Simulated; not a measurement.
**A Fermi-surface study of InPt3 (Pm-3m)**

The calculation's input:

```yaml
crystal:
  lattice:
    - [3.988, 0.0, 0.0]
    - [0.0, 3.988, 0.0]
    - [0.0, 0.0, 3.988]
  atoms:
    - { symbol: In, position: [0.0, 0.0, 0.0] }
    - { symbol: Pt, position: [0.5, 0.5, 0.0] }
    - { symbol: Pt, position: [0.0, 0.5, 0.5] }
    - { symbol: Pt, position: [0.5, 0.0, 0.5] }
basis:
  ecutwfc: 420
kpoints:
  mp_grid: { grid: [10, 10, 10] }
hamiltonian:
  xc: pbe
scf:
  occupations: { method: gaussian, width: 0.05 }
output:
  forces: true
  eigenvalues: true
  eigenstates:
    nscf_kmesh: { grid: [30, 30, 30] }
    top_band: c6
    de_dk: true
    localisation: true
  stress: true
checkpoint:
  write: ck
  compress: false
  write_wavefunctions: false
  write_every: 100000
```

Launched as:

```sh
dft run input.yaml --threads 1 --pin off --max-ram 3072MiB --backend cpu --events-out ev --progress --plain --runs-dir out
```

These are results of DFT PBE, scalar-relativistic, plane waves, PAW; levels and slopes on a dense k mesh at the converged density, not measurements. No spin polarisation. k mesh for the levels: 30×30×30. The geometry was not relaxed (residual pressure 10 GPa). Sheets, masses and frequencies are those of this strained cell.

Part 1: The sheets

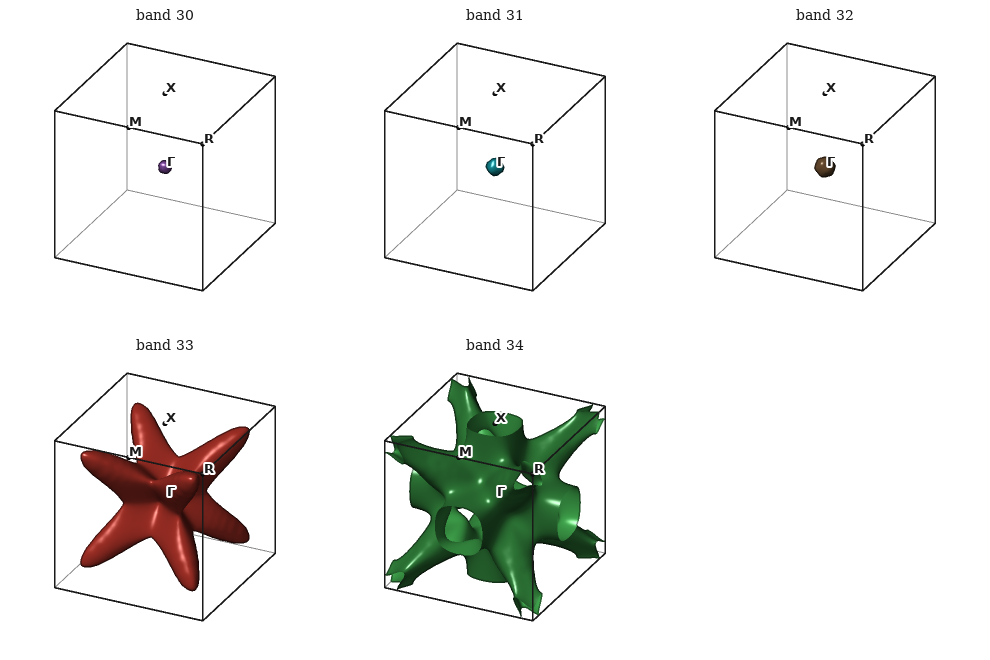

The figure shows the computed Fermi surface of this crystal. Each panel holds one band. The brighter face of a sheet looks towards empty states.

> Summarise the topology of this Fermi surface.

Five bands cross the Fermi level; this is a three-dimensional metal.

Band 30: specks under 0.04 % of the zone, which the mesh doesn't resolve and which may come from the interpolation.
Band 31: one hole pocket centred at Γ (0.06 % of the zone).
Band 32: one hole pocket centred at Γ (0.09 % of the zone).
Band 33: one hole pocket centred at Γ (12 % of the zone).
Band 34: an open network that joins neighbouring zones in all directions (the band is filled at M and empty at Γ, R and X).
The shape of the surface of band 30 changes its kind within 0.03 eV of this level, so small parts may appear, vanish, join or separate.

> What does the calculation give for N(E_F) and the Drude plasma frequency?

The density of states at the Fermi level is 3.3 states/eV per primitive cell. The intraband plasma frequency is 4.8 eV in all directions.

Part 2: Speeds

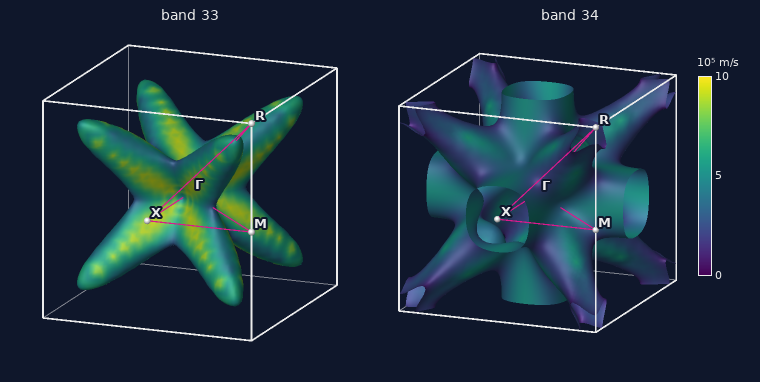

Fermi surface of this crystal (the two sheets of greatest area among five bands), coloured by the Fermi speed.

> Give the range and mean of the Fermi speed for each band.

Band 33: 4.0 to 9.0 × 10⁵ m/s over most of the sheet, 6.1 × 10⁵ m/s on average over states. Band 34: 1.8 to 5.3 × 10⁵ m/s over most of the sheet, 3.1 × 10⁵ m/s on average over states.

> Which of these bands adds most to the density of states at the Fermi level?

Band 34, with 2.5 of 3.3 states/eV per cell.

Part 3: Weight on the atoms

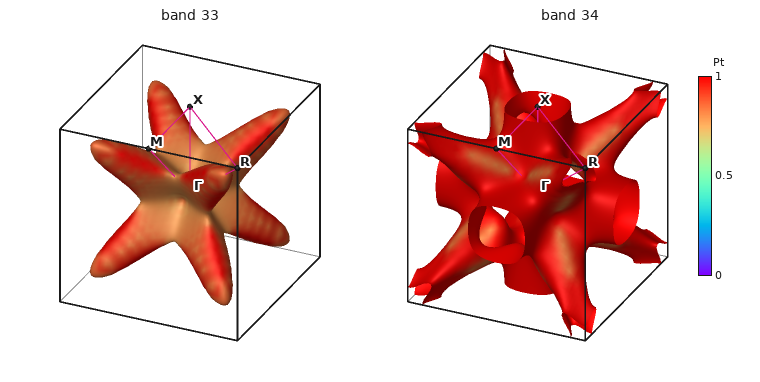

Fermi surface of this crystal (the two sheets of greatest area among five bands), coloured by the weight of the states on Pt (Voronoi cells).

> How much Pt character do the sheets have, and what else?

Band 33: Pt (87 %) and In (13 %). Band 34: almost wholly on Pt.

Part 4: Cuts and bands

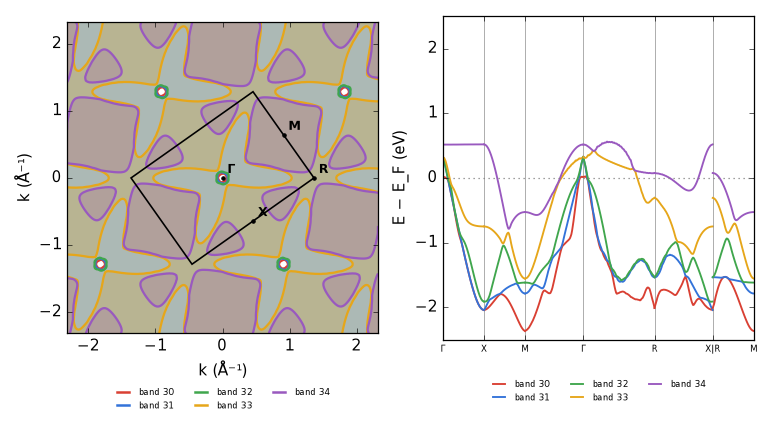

This crystal: cut through the Fermi surface in the plane through Γ, R and M, filled states shaded, and the bands that cross the Fermi level.

> For each band, read its level at the labelled points (eV from the Fermi level).

```
   band      Γ      R      M      X
band 30  +0.02  −2.01  −2.37  −2.04
band 31  +0.32  −1.53  −1.79  −2.04
band 32  +0.32  −1.53  −1.62  −1.91
band 33  +0.32  −0.31  −1.56  −0.75
band 34  +0.52  +0.08  −0.53  +0.52
```

Negative values are filled states.

Spin-orbit coupling is left out; with In and Pt it can split, shift or remove sheets. A band edge lies within 0.03 eV of the Fermi level, so pockets and density of states there aren't settled. Necks and pockets thinner than about two mesh steps aren't resolved, so separate pockets may in truth be joined.

Time for the whole run: 100 s on 1 thread of Arm Neoverse V1, with other jobs on the host, peak memory 1.1 GiB.
